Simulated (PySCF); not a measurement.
# N-methylformamide (C2H5NO): spin-spin couplings and electronic excitations at several levels of theory, part 2 of 3

PySCF 2.14.0. Atoms count from 0. Earlier steps stand in the parts before.

## 6. TDDFT and polarisability: HF/def2-SVPD

Job settings and geometry (Å):

```
{"job": {"kind": "uv", "xc": "HF", "basis": "def2-SVPD", "ip": true}, "charge": 0, "multiplicity": 1}
C     -1.087171     0.009916    -0.062496
N      0.273726    -0.366469    -0.352706
C      1.319986     0.194926     0.296333
O      1.222763     1.041080     1.154592
H     -1.234663     1.093218    -0.195668
H     -1.360348    -0.234362     0.976764
H     -1.765520    -0.524911    -0.739367
H      0.462176    -1.070196    -1.053143
H      2.301791    -0.212641    -0.049950
```

With the program's defaults for keys left out, this is: TDDFT HF/def2-SVPD, vertical, gas phase, core orbitals frozen in the response.

Output:

```text
final grid: 71480 points
cycle   1  E = -207.6843782013  dE =  7.462e-01  |g| = 7.459e-01  |ddm| = 3.379e+00
cycle   2  E = -207.7514110578  dE = -6.703e-02  |g| = 6.029e-01  |ddm| = 1.174e+00
cycle   3  E = -207.8194853920  dE = -6.807e-02  |g| = 6.415e-02  |ddm| = 5.682e-01
cycle   4  E = -207.8211864229  dE = -1.701e-03  |g| = 2.009e-02  |ddm| = 1.250e-01
cycle   5  E = -207.8213923910  dE = -2.060e-04  |g| = 7.406e-03  |ddm| = 4.465e-02
cycle   6  E = -207.8214436166  dE = -5.123e-05  |g| = 3.739e-03  |ddm| = 2.522e-02
cycle   7  E = -207.8214533574  dE = -9.741e-06  |g| = 1.234e-03  |ddm| = 1.069e-02
cycle   8  E = -207.8214542053  dE = -8.479e-07  |g| = 3.753e-04  |ddm| = 2.893e-03
cycle   9  E = -207.8214542834  dE = -7.812e-08  |g| = 9.505e-05  |ddm| = 8.957e-04
cycle  10  E = -207.8214542891  dE = -5.737e-09  |g| = 2.326e-05  |ddm| = 2.831e-04
cycle  11  E = -207.8214542895  dE = -3.772e-10  |g| = 5.453e-06  |ddm| = 6.379e-05
converged SCF energy = -207.8214542895

Static polarisability (au): isotropic 35.508, principal 27.556 37.229 41.738

Singlet excitations
state   eV       nm        f      main configurations
  1   6.4851    191.2   0.00161   H-1->L+3 0.64, H-1->L+5 0.26
  2   7.8196    158.6   0.00213   H->L 0.75, H->L+2 0.12
  3   8.3438    148.6   0.23176   H->L+3 0.61, H->L+5 0.25
  4   9.1555    135.4   0.04661   H->L+1 0.48, H->L+2 0.24, H->L 0.11
  5   9.3641    132.4   0.05500   H-1->L 0.66, H-1->L+1 0.14, H-1->L+2 0.09
  6   9.7311    127.4   0.00284   H->L+2 0.49, H->L+1 0.38
  7  10.4317    118.9   0.07915   H-1->L+1 0.39, H-1->L+4 0.27, H-1->L+2 0.17
  8  10.4427    118.7   0.00517   H->L+4 0.41, H->L+7 0.31, H->L+6 0.08
  9  10.6363    116.6   0.13525   H->L+5 0.60, H->L+3 0.27
 10  10.8847    113.9   0.02141   H-1->L+2 0.37, H-1->L 0.18, H-1->L+1 0.12

Triplet excitations (Tamm-Dancoff, eV): 5.7268 5.9948 7.5126 8.7212
Vertical ionisation energy (delta-SCF) = 8.5986 eV
```

Run time: 4.8 s. Hardware: 1 thread of Arm Neoverse V1, shared host; peak memory 0.45 GiB.

The orbitals next to the gap, with their largest atomic shares:

| orbital | eV | atoms |
| --- | --- | --- |
| HOMO−3 | -15.18 | C0 42 %, H6 21 %, N1 10 % |
| HOMO−2 | -14.56 | O3 38 %, C2 20 %, C0 18 % |
| HOMO−1 | -11.84 | O3 66 %, C2 16 %, H8 9 % |
| HOMO | -10.91 | N1 45 %, O3 25 %, C0 10 % |
| LUMO | 2.42 | C2 26 %, C0 25 %, H7 15 % |
| LUMO+1 | 3.18 | C0 20 %, H8 16 %, C2 13 % |
| LUMO+2 | 3.95 | H7 35 %, O3 16 %, C2 12 % |

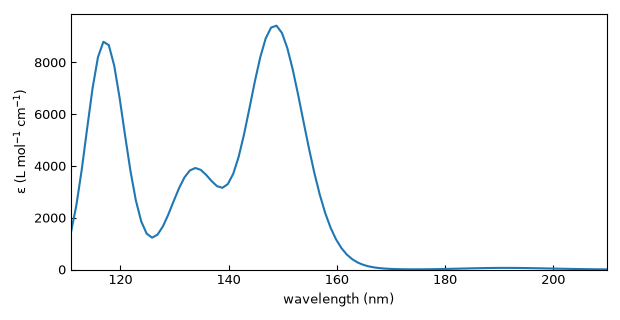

Absorption spectrum: each of the 10 states is a Gaussian band of 0.4 eV half-width at 1/e. Beyond the last state computed it falls off for lack of states.

Ground-state properties from the same run:

| property | computed | measured |
| --- | --- | --- |
| dipole moment (D) | 4.31 | 3.83 |
| polarisability (Å³) | 5.26 | – |
| HOMO–LUMO gap (eV) | 13.33 | – |
| −ε(HOMO) (eV) | 10.91 | – |

Measured: gas; NIST CCCBDB Release 22 (SRD 101), experimental dipoles.

## 7. Excited states and response: LDA/def2-SVPD

Settings changed since step 6:

```diff
@@ -1,2 +1,2 @@
-{"job": {"kind": "uv", "xc": "HF", "basis": "def2-SVPD", "ip": true}, "charge": 0, "multiplicity": 1}
+{"job": {"kind": "uv", "xc": "LDA", "basis": "def2-SVPD", "ip": true}, "charge": 0, "multiplicity": 1}
 C     -1.087171     0.009916    -0.062496
```

With the program's defaults for keys left out, this is: TDDFT LDA/def2-SVPD, vertical, gas phase, core orbitals frozen in the response.

Output:

```text
coarse grid: 7424 points
cycle   1  E = -207.1560630564  dE =  4.616e-01  |g| = 8.386e-01  |ddm| = 3.927e+00
cycle   2  E = -204.9120827926  dE =  2.244e+00  |g| = 2.957e+00  |ddm| = 1.558e+01
cycle   3  E = -207.2783020547  dE = -2.366e+00  |g| = 3.427e-01  |ddm| = 1.540e+01
cycle   4  E = -207.2867303245  dE = -8.428e-03  |g| = 3.114e-01  |ddm| = 5.819e-01
cycle   5  E = -207.3082267525  dE = -2.150e-02  |g| = 5.126e-02  |ddm| = 2.616e-01
cycle   6  E = -207.3087649802  dE = -5.382e-04  |g| = 1.933e-02  |ddm| = 6.423e-02
cycle   7  E = -207.3088489844  dE = -8.400e-05  |g| = 4.228e-03  |ddm| = 2.128e-02
cycle   8  E = -207.3088527242  dE = -3.740e-06  |g| = 6.799e-04  |ddm| = 5.744e-03
final grid: 71480 points
cycle   9  E = -207.3575779077  dE = -3.007e-05  |g| = 3.441e-03  |ddm| = 6.465e-02
cycle  10  E = -207.3575677341  dE =  1.017e-05  |g| = 7.545e-03  |ddm| = 8.622e-03
cycle  11  E = -207.3575797587  dE = -1.202e-05  |g| = 2.124e-03  |ddm| = 7.087e-03
cycle  12  E = -207.3575806979  dE = -9.393e-07  |g| = 3.248e-04  |ddm| = 1.934e-03
cycle  13  E = -207.3575807164  dE = -1.845e-08  |g| = 1.567e-04  |ddm| = 4.400e-04
cycle  14  E = -207.3575807214  dE = -4.996e-09  |g| = 3.242e-05  |ddm| = 1.464e-04
cycle  15  E = -207.3575807216  dE = -2.065e-10  |g| = 6.460e-06  |ddm| = 4.356e-05
converged SCF energy = -207.3575807216

Static polarisability (au): isotropic 41.192, principal 30.594 43.663 49.318

Singlet excitations
state   eV       nm        f      main configurations
  1   5.4702    226.7   0.00179   H->L 1.00
  2   5.8363    212.4   0.02096   H->L+1 0.94
  3   6.2272    199.1   0.00027   H-1->L+1 1.00
  4   6.5922    188.1   0.03648   H->L+2 0.96
  5   7.0409    176.1   0.02164   H-1->L+2 0.99
  6   7.1023    174.6   0.19593   H-1->L 0.77
  7   7.2604    170.8   0.04661   H->L+3 0.94
  8   7.7440    160.1   0.00640   H-1->L+3 0.99
  9   7.8928    157.1   0.08159   H->L+4 0.95
 10   8.1608    151.9   0.00575   H->L+5 0.99

Triplet excitations (Tamm-Dancoff, eV): 5.0038 5.2197 5.6799 6.1082
Vertical ionisation energy (delta-SCF) = 10.0916 eV
```

Wall time 17 s (1 thread of Arm Neoverse V1, shared host); peak memory 0.45 GiB.

In short: HOMO -6.07 eV, LUMO -0.84 eV; lowest singlet 5.47 eV.

## 8. Ultraviolet spectrum: PBE/def2-SVPD

Settings changed since step 7:

```diff
@@ -1,2 +1,2 @@
-{"job": {"kind": "uv", "xc": "LDA", "basis": "def2-SVPD", "ip": true}, "charge": 0, "multiplicity": 1}
+{"job": {"kind": "uv", "xc": "PBE", "basis": "def2-SVPD", "ip": true}, "charge": 0, "multiplicity": 1}
 C     -1.087171     0.009916    -0.062496
```

With the program's defaults for keys left out, this is: TDDFT PBE/def2-SVPD, vertical, gas phase, core orbitals frozen in the response.

Output:

```text
coarse grid: 7424 points
cycle   1  E = -208.6277447563  dE =  4.706e-01  |g| = 8.393e-01  |ddm| = 3.879e+00
cycle   2  E = -206.2886160325  dE =  2.339e+00  |g| = 2.972e+00  |ddm| = 1.933e+01
cycle   3  E = -208.7491291827  dE = -2.461e+00  |g| = 3.405e-01  |ddm| = 1.918e+01
cycle   4  E = -208.7576070265  dE = -8.478e-03  |g| = 3.102e-01  |ddm| = 5.958e-01
cycle   5  E = -208.7791052767  dE = -2.150e-02  |g| = 4.873e-02  |ddm| = 2.645e-01
cycle   6  E = -208.7796043594  dE = -4.991e-04  |g| = 1.846e-02  |ddm| = 6.376e-02
cycle   7  E = -208.7796804150  dE = -7.606e-05  |g| = 3.913e-03  |ddm| = 1.929e-02
cycle   8  E = -208.7796837661  dE = -3.351e-06  |g| = 5.786e-04  |ddm| = 5.794e-03
final grid: 71480 points
cycle   9  E = -208.8212354725  dE =  1.752e-05  |g| = 1.799e-02  |ddm| = 8.117e-02
cycle  10  E = -208.8207306058  dE =  5.049e-04  |g| = 5.250e-02  |ddm| = 5.439e-02
cycle  11  E = -208.8212957145  dE = -5.651e-04  |g| = 5.220e-03  |ddm| = 4.445e-02
cycle  12  E = -208.8213022606  dE = -6.546e-06  |g| = 5.163e-04  |ddm| = 5.147e-03
cycle  13  E = -208.8213023307  dE = -7.013e-08  |g| = 8.700e-05  |ddm| = 7.370e-04
cycle  14  E = -208.8213023322  dE = -1.501e-09  |g| = 3.768e-05  |ddm| = 1.136e-04
cycle  15  E = -208.8213023325  dE = -2.912e-10  |g| = 1.203e-05  |ddm| = 4.081e-05
converged SCF energy = -208.8213023325

Static polarisability (au): isotropic 40.783, principal 30.140 43.297 48.911

Singlet excitations
state   eV       nm        f      main configurations
  1   5.5291    224.2   0.00165   H->L 1.00
  2   5.7535    215.5   0.01936   H->L+1 0.95
  3   6.1183    202.6   0.00011   H-1->L+1 1.00
  4   6.4857    191.2   0.03314   H->L+2 0.97
  5   6.9124    179.4   0.01933   H-1->L+2 0.99
  6   7.0942    174.8   0.06949   H->L+3 0.61, H-1->L 0.32
  7   7.1795    172.7   0.16439   H-1->L 0.50, H->L+3 0.38
  8   7.5851    163.5   0.00688   H-1->L+3 0.99
  9   7.8557    157.8   0.08975   H->L+4 0.94
 10   8.0493    154.0   0.00500   H->L+5 1.00

Triplet excitations (Tamm-Dancoff, eV): 4.9928 5.1678 5.5669 5.9753
Vertical ionisation energy (delta-SCF) = 9.8555 eV
```

Wall time 24 s (1 thread of Arm Neoverse V1, shared host); peak memory 0.46 GiB.

This run: HOMO -5.92 eV, LUMO -0.60 eV; lowest singlet 5.53 eV.

## 9. Ultraviolet spectrum: B3LYP/def2-SVPD

Settings changed since step 8:

```diff
@@ -1,2 +1,2 @@
-{"job": {"kind": "uv", "xc": "PBE", "basis": "def2-SVPD", "ip": true}, "charge": 0, "multiplicity": 1}
+{"job": {"kind": "uv", "xc": "B3LYP", "basis": "def2-SVPD", "ip": true}, "charge": 0, "multiplicity": 1}
 C     -1.087171     0.009916    -0.062496
```

Method: TDDFT B3LYP/def2-SVPD, vertical, gas phase, core orbitals frozen in the response.

Output:

```text
coarse grid: 7424 points
cycle   1  E = -208.8915759825  dE =  5.187e-01  |g| = 8.130e-01  |ddm| = 3.901e+00
cycle   2  E = -208.0187899594  dE =  8.728e-01  |g| = 2.148e+00  |ddm| = 5.234e+00
cycle   3  E = -209.0256272251  dE = -1.007e+00  |g| = 1.552e-01  |ddm| = 4.793e+00
cycle   4  E = -209.0271817152  dE = -1.554e-03  |g| = 1.401e-01  |ddm| = 2.653e-01
cycle   5  E = -209.0314148268  dE = -4.233e-03  |g| = 1.553e-02  |ddm| = 1.185e-01
cycle   6  E = -209.0314635909  dE = -4.876e-05  |g| = 5.978e-03  |ddm| = 2.202e-02
cycle   7  E = -209.0314714300  dE = -7.839e-06  |g| = 1.455e-03  |ddm| = 6.787e-03
final grid: 71480 points
cycle   8  E = -209.0696301880  dE = -1.578e-05  |g| = 7.505e-03  |ddm| = 5.865e-02
cycle   9  E = -209.0695919627  dE =  3.823e-05  |g| = 1.565e-02  |ddm| = 1.794e-02
cycle  10  E = -209.0696417015  dE = -4.974e-05  |g| = 1.716e-03  |ddm| = 1.258e-02
cycle  11  E = -209.0696423638  dE = -6.622e-07  |g| = 1.336e-04  |ddm| = 1.689e-03
cycle  12  E = -209.0696423658  dE = -2.063e-09  |g| = 1.066e-04  |ddm| = 2.224e-04
cycle  13  E = -209.0696423681  dE = -2.305e-09  |g| = 1.627e-05  |ddm| = 9.924e-05
cycle  14  E = -209.0696423682  dE = -5.315e-11  |g| = 4.721e-06  |ddm| = 2.236e-05
converged SCF energy = -209.0696423682

Static polarisability (au): isotropic 39.260, principal 29.445 41.419 46.915

Singlet excitations
state   eV       nm        f      main configurations
  1   5.6808    218.3   0.00155   H->L+1 0.99
  2   6.4756    191.5   0.00062   H-1->L 0.96
  3   6.5781    188.5   0.02113   H->L 0.85, H-1->L+1 0.11
  4   7.3411    168.9   0.08952   H->L+2 0.54, H-1->L+1 0.31
  5   7.3764    168.1   0.03037   H-1->L+2 0.92
  6   7.4901    165.5   0.17039   H-1->L+1 0.45, H->L+2 0.43
  7   7.9223    156.5   0.03128   H->L+3 0.94
  8   8.0297    154.4   0.00743   H-1->L+3 0.99
  9   8.6343    143.6   0.00096   H-1->L+4 0.94
 10   8.7352    141.9   0.08722   H->L+4 0.94

Triplet excitations (Tamm-Dancoff, eV): 5.1655 5.2866 6.3175 6.4444
Vertical ionisation energy (delta-SCF) = 9.9840 eV
```

Wall time 24 s (1 thread of Arm Neoverse V1, shared host); peak memory 0.53 GiB.

In short: HOMO -7.33 eV, LUMO 0.14 eV; lowest singlet 5.68 eV.

## 10. Ultraviolet spectrum: PBE0/def2-SVPD

Settings changed since step 9:

```diff
@@ -1,2 +1,2 @@
-{"job": {"kind": "uv", "xc": "B3LYP", "basis": "def2-SVPD", "ip": true}, "charge": 0, "multiplicity": 1}
+{"job": {"kind": "uv", "xc": "PBE0", "basis": "def2-SVPD", "ip": true}, "charge": 0, "multiplicity": 1}
 C     -1.087171     0.009916    -0.062496
```

Method: TDDFT PBE0/def2-SVPD, vertical, gas phase, core orbitals frozen in the response.

Output:

```text
coarse grid: 7424 points
cycle   1  E = -208.6726760961  dE =  5.220e-01  |g| = 7.642e-01  |ddm| = 3.631e+00
cycle   2  E = -208.0860338546  dE =  5.866e-01  |g| = 1.834e+00  |ddm| = 3.338e+00
cycle   3  E = -208.7948931644  dE = -7.089e-01  |g| = 1.123e-01  |ddm| = 2.814e+00
cycle   4  E = -208.7959344065  dE = -1.041e-03  |g| = 9.496e-02  |ddm| = 1.854e-01
cycle   5  E = -208.7978657988  dE = -1.931e-03  |g| = 1.106e-02  |ddm| = 8.212e-02
cycle   6  E = -208.7978903871  dE = -2.459e-05  |g| = 4.263e-03  |ddm| = 1.504e-02
cycle   7  E = -208.7978944452  dE = -4.058e-06  |g| = 9.693e-04  |ddm| = 5.191e-03
final grid: 71480 points
cycle   8  E = -208.8286134529  dE = -2.121e-06  |g| = 1.171e-02  |ddm| = 5.520e-02
cycle   9  E = -208.8285308362  dE =  8.262e-05  |g| = 2.351e-02  |ddm| = 2.659e-02
cycle  10  E = -208.8286408667  dE = -1.100e-04  |g| = 1.736e-03  |ddm| = 1.855e-02
cycle  11  E = -208.8286415745  dE = -7.078e-07  |g| = 1.077e-04  |ddm| = 1.722e-03
cycle  12  E = -208.8286415767  dE = -2.242e-09  |g| = 7.070e-05  |ddm| = 2.136e-04
cycle  13  E = -208.8286415778  dE = -1.030e-09  |g| = 1.941e-05  |ddm| = 7.689e-05
cycle  14  E = -208.8286415778  dE = -7.202e-11  |g| = 5.251e-06  |ddm| = 2.390e-05
converged SCF energy = -208.8286415778

Static polarisability (au): isotropic 38.740, principal 29.101 40.779 46.340

Singlet excitations
state   eV       nm        f      main configurations
  1   5.7370    216.1   0.00153   H->L+1 0.98
  2   6.7310    184.2   0.00059   H-1->L 0.95
  3   6.8787    180.2   0.02694   H->L 0.77, H-1->L+1 0.17
  4   7.5504    164.2   0.20203   H-1->L+1 0.68, H->L 0.17
  5   7.6578    161.9   0.02620   H-1->L+2 0.94
  6   7.7768    159.4   0.07407   H->L+2 0.87
  7   8.2451    150.4   0.02685   H->L+3 0.94
  8   8.3098    149.2   0.00744   H-1->L+3 0.98
  9   8.8930    139.4   0.00038   H-1->L+4 0.93
 10   9.0727    136.7   0.09358   H->L+4 0.92

Triplet excitations (Tamm-Dancoff, eV): 5.1804 5.3140 6.5499 6.7326
Vertical ionisation energy (delta-SCF) = 9.9231 eV
```

It took 26 s on 1 thread of Arm Neoverse V1, shared host; peak memory 0.52 GiB.

In short: HOMO -7.57 eV, LUMO 0.47 eV; lowest singlet 5.74 eV.

## 11. Ultraviolet spectrum: BHandHLYP/def2-SVPD

Settings changed since step 10:

```diff
@@ -1,2 +1,2 @@
-{"job": {"kind": "uv", "xc": "PBE0", "basis": "def2-SVPD", "ip": true}, "charge": 0, "multiplicity": 1}
+{"job": {"kind": "uv", "xc": "BHandHLYP", "basis": "def2-SVPD", "ip": true}, "charge": 0, "multiplicity": 1}
 C     -1.087171     0.009916    -0.062496
```

Method: TDDFT BHandHLYP/def2-SVPD, vertical, gas phase, core orbitals frozen in the response.

Output:

```text
coarse grid: 7424 points
cycle   1  E = -208.7908315074  dE =  5.942e-01  |g| = 7.538e-01  |ddm| = 3.627e+00
cycle   2  E = -208.5969559236  dE =  1.939e-01  |g| = 1.271e+00  |ddm| = 1.867e+00
cycle   3  E = -208.9141466360  dE = -3.172e-01  |g| = 5.874e-02  |ddm| = 1.249e+00
cycle   4  E = -208.9146595860  dE = -5.130e-04  |g| = 4.709e-02  |ddm| = 1.019e-01
cycle   5  E = -208.9151153793  dE = -4.558e-04  |g| = 4.668e-03  |ddm| = 4.309e-02
cycle   6  E = -208.9151267367  dE = -1.136e-05  |g| = 1.907e-03  |ddm| = 1.229e-02
cycle   7  E = -208.9151283289  dE = -1.592e-06  |g| = 6.101e-04  |ddm| = 5.564e-03
final grid: 71480 points
cycle   8  E = -208.9403404003  dE = -1.050e-05  |g| = 2.541e-03  |ddm| = 3.445e-02
cycle   9  E = -208.9403398583  dE =  5.420e-07  |g| = 3.198e-03  |ddm| = 5.811e-03
cycle  10  E = -208.9403419274  dE = -2.069e-06  |g| = 4.290e-04  |ddm| = 2.639e-03
cycle  11  E = -208.9403419659  dE = -3.849e-08  |g| = 1.343e-04  |ddm| = 4.853e-04
cycle  12  E = -208.9403419701  dE = -4.198e-09  |g| = 4.285e-05  |ddm| = 2.030e-04
cycle  13  E = -208.9403419705  dE = -4.140e-10  |g| = 1.057e-05  |ddm| = 4.830e-05
converged SCF energy = -208.9403419705

Static polarisability (au): isotropic 37.400, principal 28.451 39.243 44.506

Singlet excitations
state   eV       nm        f      main configurations
  1   5.9552    208.2   0.00151   H-1->L+1 0.95
  2   7.0404    176.1   0.00117   H->L 0.91
  3   7.5513    164.2   0.10864   H->L+1 0.59, H-1->L 0.34
  4   8.0536    153.9   0.16399   H-1->L 0.54, H->L+1 0.34
  5   8.1200    152.7   0.02992   H->L+2 0.85
  6   8.7327    142.0   0.03122   H->L+3 0.47, H-1->L+2 0.39
  7   8.7362    141.9   0.03447   H-1->L+2 0.45, H->L+3 0.42
  8   9.1281    135.8   0.01722   H-1->L+3 0.84
  9   9.3565    132.5   0.00050   H->L+4 0.87
 10   9.6820    128.1   0.08541   H->L+5 0.97

Triplet excitations (Tamm-Dancoff, eV): 5.4389 5.4674 6.8397 7.6107
Vertical ionisation energy (delta-SCF) = 9.8297 eV
```

It took 21 s on 1 thread of Arm Neoverse V1, shared host; peak memory 0.53 GiB.

This run: HOMO -8.91 eV, LUMO 0.93 eV; lowest singlet 5.96 eV.

[end of part 2 of 3]
